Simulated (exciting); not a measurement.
# Electron–core-hole interaction in the Cl K spectrum of LiCl

Aim: the Cl K absorption edge of LiCl with the electron–hole interaction treated explicitly, and what each term of the kernel does.

Main program and level: exciting sodium; X-ray absorption, core-level Bethe-Salpeter equation, exchange and statically screened direct term, Tamm-Dancoff, all-electron LAPW+lo LDA.

The database entry behind the starting cell differs from later determinations by our own check (0.1 to 0.3 % short, probably kX units), so it need not match the best structure at ambient conditions.

## Step 1: Set-up

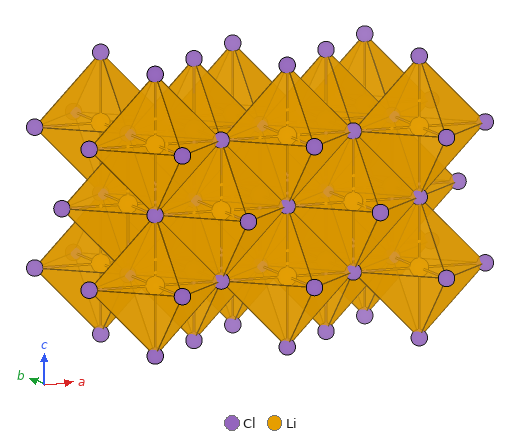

The starting structure, seen slightly off an axis (chlorine purple, lithium orange). 2×1×1 cells are drawn. This picture shows the conventional cell, with its axes. Some periodic images of atoms are drawn too.

Structure file:

```xyz
2
Lattice="0.0000 2.5648 2.5648 2.5648 0.0000 2.5648 2.5648 2.5648 0.0000" Properties=species:S:1:pos:R:3 pbc="T T T"
Cl    2.5648    2.5648    2.5648
Li    0.0000    0.0000    0.0000
```

Differences between curves are given as r.m.s. difference over r.m.s. height.

## Step 2: Ground state

The species files are the program's own, with muffin-tin radii set in the input.

File input.xml:

```
<input>
  <title>LiCl</title>
  <structure speciespath="." autormt="false" epslat="1.0e-5">
    <crystal>
      <basevect>0.0000000000 4.8467128718 4.8467128718</basevect>
      <basevect>4.8467128718 0.0000000000 4.8467128718</basevect>
      <basevect>4.8467128718 4.8467128718 0.0000000000</basevect>
    </crystal>
    <species speciesfile="Cl.xml" rmt="2.300">
      <atom coord="0.5000000000 0.5000000000 0.5000000000"/>
    </species>
    <species speciesfile="Li.xml" rmt="2.300">
      <atom coord="0.0000000000 0.0000000000 0.0000000000"/>
    </species>
  </structure>
  <groundstate do="fromscratch" xctype="LDA_PW" ngridk="5 5 5" rgkmax="7" gmaxvr="14" nempty="8" swidth="0.001" maxscl="100" epsengy="1e-5"/>
</input>
```

Command:

```console
$ OMP_NUM_THREADS=1 mpirun -n 2 exciting
```

Numbers of over 12 decimals in the logs are rounded to 6 here.

What it wrote:

```text
EXCITING SODIUM started
********************************************************************************
* Ground-state run starting from atomic densities                              *
********************************************************************************
+ Starting initialization                                                      +
[... lattice and species ...]
 Spin treatment                             :    spin-unpolarised
 Number of Bravais lattice symmetries       :      48
[...]
+ Self-consistent loop stopped                                                 +
 STATE.OUT is written
********************************************************************************
* Groundstate module stopped                                                   *
********************************************************************************
 Total time spent (seconds)                 :         7.15
- CAUTION! Warnings have been written in file WARNING.OUT !                    -
| EXCITING SODIUM stopped                                                      =
[key lines of the parts left out:]
Total energy                               :      -467.74865426
Fermi energy                               :         0.09026450
```

Run time: 9 s. Hardware: 2 MPI ranks of Arm Neoverse V1, shared host.

The warnings file holds hints only, no warning.

The mesh shows a gap of 6.06 eV. Core levels (Dirac, from the valence top):

```
atom  level  energy (eV)
  Cl  1s1/2      -2732.8
  Cl  2s1/2       -242.9
  Cl  2p1/2       -183.9
  Cl  2p3/2       -182.2
```

## Step 3: A richer basis for the empty states

Each species file gets more local orbitals, built from u and its energy derivative at 0.15 Ha and u at 0.9 Ha.

input.xml is that of step 2.

File SPECIES.xml, added lines:

```
<lo l="L">  <!-- L = 0, 1, 2 -->
  <wf matchingOrder="0" trialEnergy="0.1500" searchE="false"/>
  <wf matchingOrder="1" trialEnergy="0.1500" searchE="false"/>
  <wf matchingOrder="0" trialEnergy="0.9000" searchE="false"/>
</lo>
```

Command:

```console
$ OMP_NUM_THREADS=1 mpirun -n 2 exciting
```

What it wrote:

```text
EXCITING SODIUM started
********************************************************************************
* Ground-state run starting from atomic densities                              *
********************************************************************************
+ Starting initialization                                                      +
[... lattice and species ...]
 Spin treatment                             :    spin-unpolarised
 Number of Bravais lattice symmetries       :      48
[...]
+ Self-consistent loop stopped                                                 +
 STATE.OUT is written
********************************************************************************
* Groundstate module stopped                                                   *
********************************************************************************
 Total time spent (seconds)                 :         6.65
- CAUTION! Warnings have been written in file WARNING.OUT !                    -
| EXCITING SODIUM stopped                                                      =
[key lines of the parts left out:]
Total energy                               :      -467.74917632
Fermi energy                               :         0.08989714
```

The job ended after 7.5 s (2 MPI ranks).

Against the first ground state the total energy moves by -7 meV an atom and the gap by -0.08 eV.

## Step 4: Screening, kernels and BSE for Cl atom 1

The absorber has 6 Li at 2.56 Å (octahedral, site symmetry m-3m).

input.xml, as its differences from that of step 3:

```diff
@@ -15,3 +15,20 @@
   </structure>
-  <groundstate do="fromscratch" xctype="LDA_PW" ngridk="5 5 5" rgkmax="7" gmaxvr="14" nempty="8" swidth="0.001" maxscl="100" epsengy="1e-5"/>
+  <groundstate do="skip" xctype="LDA_PW" ngridk="5 5 5" rgkmax="7" gmaxvr="14" nempty="8" swidth="0.001" maxscl="100" epsengy="1e-5"/>
+  <xs xstype="BSE" ngridk="5 5 5" ngridq="5 5 5" vkloff="0.097 0.273 0.493" rgkmax="7" nempty="19" gqmax="3" lmaxapwwf="5" lmaxemat="2" broad="0.01654" tevout="true">
+    <energywindow intv="100.200 101.817" points="439"/>
+    <screening screentype="full" nempty="35"/>
+    <BSE xas="true" xasspecies="1" xasatom="1" xasedge="K" bsetype="singlet" nstlxas="1 15"/>
+    <qpointset>
+      <qpoint>0 0 0</qpoint>
+    </qpointset>
+    <plan>
+      <doonly task="xsgeneigvec"/>
+      <doonly task="writepmatxs"/>
+      <doonly task="scrgeneigvec"/>
+      <doonly task="scrwritepmat"/>
+      <doonly task="screen"/>
+      <doonly task="scrcoulint"/>
+      <doonly task="exccoulint"/>
+    </plan>
+  </xs>
 </input>
```

File input.xml for the last start (plan only):

```
  <plan>
    <doonly task="bse"/>
  </plan>
```

Command:

```console
$ OMP_NUM_THREADS=1 mpirun -n 2 exciting
$ OMP_NUM_THREADS=2 exciting
```

What it wrote:

```text
| EXCITING SODIUM started for task xsgeneigvec ( 301)                          =
One-shot GS runs for BSE calculations
One-shot GS runs for k+qmt/2 grids
Info(xsgeneigvec): Generating eigenvectors for Q-point      1
Info(xsgeneigvec): Generation of eigenvectors finished
| EXCITING SODIUM started for task writepmatxs ( 320)                          =
Info(writepmatxs): Momentum matrix elements finished
| EXCITING SODIUM started for task scrgeneigvec ( 401)                         =
One-shot GS runs for BSE calculations
One-shot GS runs for k+qmt/2 grids
[...]
Info(setup_bse_block): Setting up RR part of hamiltonian
Info(setup_bse_block): Singlet spin state
Info(bse): Diagonalizing RR Hamiltonian (TDA)
Info(bse): Invoking Lapack routine ZHEEVR
      3750 eigen solutions found in the interval:
         i1=       1 i2=    3750
Info(bse): Writing excition energies and oscillator strengths to text file.
Info(makespectrum_dist): Making spectrum using formula for coupling with time reversed AR basis.
Info(makespectrum_dist): Using formalism for vanishing momentum transfer.
Info(writederived): Writing quantities derived from the macroscopic dielectric function.
Info(bselauncher): Spectrum finished for iqmt=  1
Info(bselauncher): All done for BSE type singlet
```

Run time: 13 min. Hardware: 2 MPI ranks.

Wall time by task: xsgeneigvec 2.2 s, writepmatxs 8.1 s, scrgeneigvec 2 s, scrwritepmat 1.6 s, screen 42 s, scrcoulint 4.1 min, exccoulint 7.5 min, bse 45 s.

The Cl K spectrum of Cl atom 1 (energy from the Kohn–Sham onset, core level to the lowest empty state found on the meshes used, 2738.57 eV; the ground-state mesh sets it, and the shifted mesh has its lowest transition 0.26 eV above it; Im ε scaled to the maximum of the singlet run; cut below the end of the band set):

```
E (eV)  Im ε
  -4.0  0.02
  -3.0  0.04
  -2.0  0.08
  -1.0  0.24
   0.0  0.99
   1.0  0.84
   2.0  0.66
   3.0  0.37
   4.0  0.23
   5.0  0.15
   6.0  0.12
   7.0  0.13
   8.0  0.08
   9.0  0.08
  10.0  0.09
  11.0  0.15
  12.0  0.18
  13.0  0.19
  14.0  0.19
  15.0  0.18
  16.0  0.13
  17.0  0.11
```

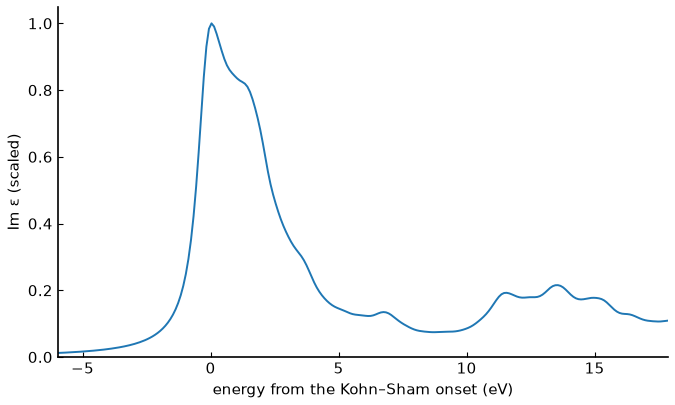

The Cl K edge of Cl atom 1.

Maxima (height): 0.0 eV (1.00), 11.6 eV (0.19) and 13.6 eV (0.22).

The Hamiltonian has 3750 rows. The lowest groups of eigenvalues and the brightest ones, on the scale above (the program counts from the shifted mesh's onset, 0.26 eV higher). Core spinors bring spin-forbidden partners, so dark means forbidden by spin or by symmetry, and the shifted mesh splits states that symmetry would keep together:

```
energy (eV)  states within 10 meV  relative strength
     -1.710                     2             2.9e-4
     -0.464                     2              0.026
     -0.417                     4               0.17
     -0.387                     2             0.0018
     -0.246                     2               0.47
     -0.192                     2              0.036
     -0.151                     2               0.78
     -0.098                     2               1.00
      0.036                     2               0.59
      0.458                     2               0.30
      0.937                     2               0.24
      2.004                     4               0.32
```

## Step 5: Independent particles

input.xml, as its differences from that of step 4:

```diff
@@ -19,3 +19,3 @@
     <screening screentype="full" nempty="35"/>
-    <BSE xas="true" xasspecies="1" xasatom="1" xasedge="K" bsetype="singlet" nstlxas="1 15"/>
+    <BSE xas="true" xasspecies="1" xasatom="1" xasedge="K" bsetype="IP" nstlxas="1 15"/>
     <qpointset>
@@ -24,9 +24,3 @@
     <plan>
-      <doonly task="xsgeneigvec"/>
-      <doonly task="writepmatxs"/>
-      <doonly task="scrgeneigvec"/>
-      <doonly task="scrwritepmat"/>
-      <doonly task="screen"/>
-      <doonly task="scrcoulint"/>
-      <doonly task="exccoulint"/>
+      <doonly task="bse"/>
     </plan>
```

Command:

```console
$ OMP_NUM_THREADS=2 exciting
```

What it wrote:

```text
| EXCITING SODIUM started for task bse ( 445)                                  =
Info(bselauncher): Init time:    0.304734
Info(bselauncher): Setting up and diagonalizing BSE Hamiltonian.
Info(bselauncher): Using momentum transfer vectors from list :   1 to  1
Info(bselauncher): Distributing qmt-points over   1 processes.
Info(bselauncher): BSE type: IP
Info(bselauncher): Momentum transfer list index: iqmt=  1
Info(bselauncher): Momentum transfer: vqmtl=   0.000   0.000   0.000
Info(bse): Inspecting occupations...
Info(setranges_modxs): Number of non-reduced k-points:      125
[...]
highest unoccupied state:  20
  Opening gap with a scissor of:      0.000/H      0.000/eV
Info(select_transitions): Number of participating transitions:    3750
Info(bse): Selecting transitions...
Info(bse):bsegap (eV):  2738.834113
Info(bse): IP requested, nothing much to do
Info(bse): Writing excition energies and oscillator strengths to text file.
Info(makespectrum_dist): Making spectrum using formula for coupling with time reversed AR basis.
Info(makespectrum_dist): Using formalism for vanishing momentum transfer.
Info(writederived): Writing quantities derived from the macroscopic dielectric function.
Info(bselauncher): Spectrum finished for iqmt=  1
Info(bselauncher): All done for BSE type IP
```

Wall time 1.5 s (2 threads).

Maxima (height): 5.0 eV (0.71), 7.9 eV (0.27), 14.8 eV (0.23) and 16.2 eV (0.28). The spectrum differs from the singlet run by 93 % r.m.s. Moving the earlier curve by +4.0 eV leaves 35 %. The highest maximum lies at 5.0 eV (0.71), against 0.0 eV (1.00).

## Step 6: Exchange alone

input.xml, as its differences from that of step 5:

```diff
@@ -19,3 +19,3 @@
     <screening screentype="full" nempty="35"/>
-    <BSE xas="true" xasspecies="1" xasatom="1" xasedge="K" bsetype="IP" nstlxas="1 15"/>
+    <BSE xas="true" xasspecies="1" xasatom="1" xasedge="K" bsetype="RPA" nstlxas="1 15"/>
     <qpointset>
```

Command:

```console
$ OMP_NUM_THREADS=2 exciting
```

What it wrote:

```text
| EXCITING SODIUM started for task bse ( 445)                                  =
Info(bselauncher): Init time:    0.305845
Info(bselauncher): Setting up and diagonalizing BSE Hamiltonian.
Info(bselauncher): Using momentum transfer vectors from list :   1 to  1
Info(bselauncher): Distributing qmt-points over   1 processes.
Info(bselauncher): BSE type: RPA
Info(bselauncher): Momentum transfer list index: iqmt=  1
Info(bselauncher): Momentum transfer: vqmtl=   0.000   0.000   0.000
Info(bse): Inspecting occupations...
Info(setranges_modxs): Number of non-reduced k-points:      125
[...]
Info(setup_bse_block): Setting up RR part of hamiltonian
Info(setup_bse_block): Using RPA approximation
Info(bse): Diagonalizing RR Hamiltonian (TDA)
Info(bse): Invoking Lapack routine ZHEEVR
      3750 eigen solutions found in the interval:
         i1=       1 i2=    3750
Info(bse): Writing excition energies and oscillator strengths to text file.
Info(makespectrum_dist): Making spectrum using formula for coupling with time reversed AR basis.
Info(makespectrum_dist): Using formalism for vanishing momentum transfer.
Info(writederived): Writing quantities derived from the macroscopic dielectric function.
Info(bselauncher): Spectrum finished for iqmt=  1
Info(bselauncher): All done for BSE type RPA
```

It took 45 s on 2 threads.

Maxima (height): 5.0 eV (0.71), 7.9 eV (0.27), 14.8 eV (0.23) and 16.2 eV (0.28). The spectrum is that of the independent-particle run within 1 %.

## Step 7: Another input

In this try the input is made faulty on purpose, to show what that does.

input.xml, as its differences from that of step 6:

```diff
@@ -16,6 +16,6 @@
   <groundstate do="skip" xctype="LDA_PW" ngridk="5 5 5" rgkmax="7" gmaxvr="14" nempty="8" swidth="0.001" maxscl="100" epsengy="1e-5"/>
-  <xs xstype="BSE" ngridk="5 5 5" ngridq="5 5 5" vkloff="0.097 0.273 0.493" rgkmax="7" nempty="19" gqmax="3" lmaxapwwf="5" lmaxemat="2" broad="0.01654" tevout="true">
+  <xs xstype="BSE" ngridk="5 5 5" ngridq="5 5 5" vkloff="0.097 0.273 0.493" rgkmax="7" nempty="19" gqmax="0.6" lmaxapwwf="5" lmaxemat="2" broad="0.01654" tevout="true">
     <energywindow intv="100.200 101.817" points="439"/>
     <screening screentype="full" nempty="35"/>
-    <BSE xas="true" xasspecies="1" xasatom="1" xasedge="K" bsetype="RPA" nstlxas="1 15"/>
+    <BSE xas="true" xasspecies="1" xasatom="1" xasedge="K" bsetype="singlet" nstlxas="1 15"/>
     <qpointset>
@@ -24,3 +24,6 @@
     <plan>
-      <doonly task="bse"/>
+      <doonly task="xsgeneigvec"/>
+      <doonly task="screen"/>
+      <doonly task="scrcoulint"/>
+      <doonly task="exccoulint"/>
     </plan>
```

Command:

```console
$ OMP_NUM_THREADS=1 mpirun -n 2 exciting
```

What it wrote:

```text
| EXCITING SODIUM started for task xsgeneigvec ( 301)                          =
One-shot GS runs for BSE calculations
One-shot GS runs for k+qmt/2 grids
Info(xsgeneigvec): Generating eigenvectors for Q-point      1
Info(xsgeneigvec): Generation of eigenvectors finished
| EXCITING SODIUM started for task screen ( 430)                               =
Info(screenlauncher): Calculating screening for unshifted q-grid.
Info(screenlauncher): Number of q points:      10
Info(screenlauncher): lowest (partially)  unoccupied state:      6
Info(screenlauncher): highest (partially) occupied state  :      5
Info(screenlauncher): number of occupied states considered:    5
Info(screenlauncher): number of unoccupied states considered:   36
Info(screenlauncher): Starting loop over q-points
malloc(): unsorted double linked list corrupted
Program received signal SIGABRT: Process abort signal.
signal 6 (Aborted).
```

The job ended after 7.5 s (2 MPI ranks).

The run ended with an error.

What this input changed: cutoff of the kernels (bohr⁻¹) from 3 to 0.6.

## Step 8: From independent particles to the full kernel

```
  level  curve passes 0.15 (eV)  highest maximum (eV)  its height
     IP                     1.4                   5.0        0.71
    RPA                     1.4                   5.0        0.71
singlet                    -1.3                   0.0        1.00
```

```
E (eV)    IP   RPA  singlet
  -4.0  0.01  0.01     0.02
  -3.0  0.01  0.01     0.04
  -2.0  0.01  0.01     0.08
  -1.0  0.02  0.02     0.24
   0.0  0.04  0.04     0.99
   1.0  0.11  0.11     0.84
   2.0  0.20  0.20     0.66
   3.0  0.30  0.30     0.37
   4.0  0.52  0.51     0.23
   5.0  0.71  0.71     0.15
   6.0  0.47  0.47     0.12
   7.0  0.25  0.25     0.13
   8.0  0.26  0.26     0.08
   9.0  0.16  0.16     0.08
  10.0  0.12  0.12     0.09
  11.0  0.11  0.11     0.15
  12.0  0.15  0.15     0.18
  13.0  0.17  0.17     0.19
  14.0  0.19  0.19     0.19
  15.0  0.23  0.23     0.18
  16.0  0.27  0.27     0.13
  17.0  0.23  0.23     0.11
```

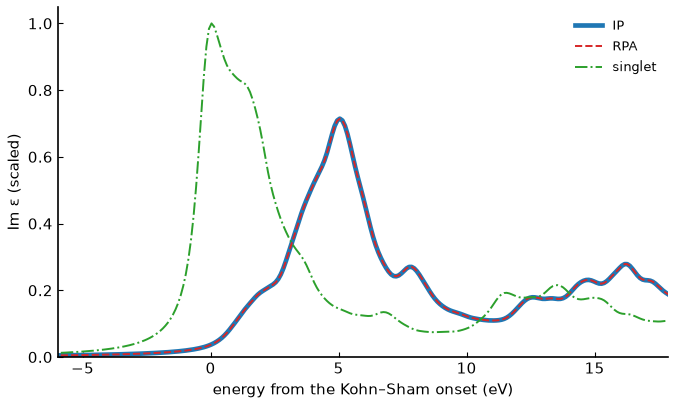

The spectrum at each level.

## Step 9: Results

- absorber and edge: Cl K, atom 1
- surroundings: 6 Li at 2.56 Å (octahedral, site symmetry m-3m)
- first bright state: -0.42 eV from the Kohn–Sham onset, on this mesh
- highest maximum: 0.0 eV
- cost of the BSE run: 13 min on 2 MPI ranks of Arm Neoverse V1, shared host; the last task ran on as many threads

What this shows: Is a core exciton bound? Undecided on this mesh: the first bright state (over 5 % of the brightest) lies at -0.42 eV from the Kohn–Sham onset and at -0.68 eV from the lowest bare transition of its own mesh; weaker or dark states reach down to -1.71 eV. Exchange alone changes the independent-particle spectrum by 0.1 % r.m.s. A mesh of 125 points doesn't converge binding energies. The kernel cutoff is low for a compact core orbital, so the effect of exchange is a lower bound. The zero comes from the unshifted 5×5×5 ground-state mesh; it is exact only where the band minimum lies on that mesh. The Kohn–Sham onset, 2739 eV, is no photon energy: the scale needs a rigid shift. Bands and screening come from semilocal DFT, whose small gap overscreens. Vibrations and energy-dependent lifetimes are left out. The structure is a published determination, not relaxed.

[Banner, clock and machine lines of the logs are left out without a mark of their own.]

[Logs are printed without paths, hosts, clocks, repeated set-up lines and the standing remarks that a program may print on its own settings, such as how far it seeks lower states.]

[Hosts, paths, dates, database ids (printed as entryN), source tags and the programs' standing remarks are cut or masked in the printed files.]
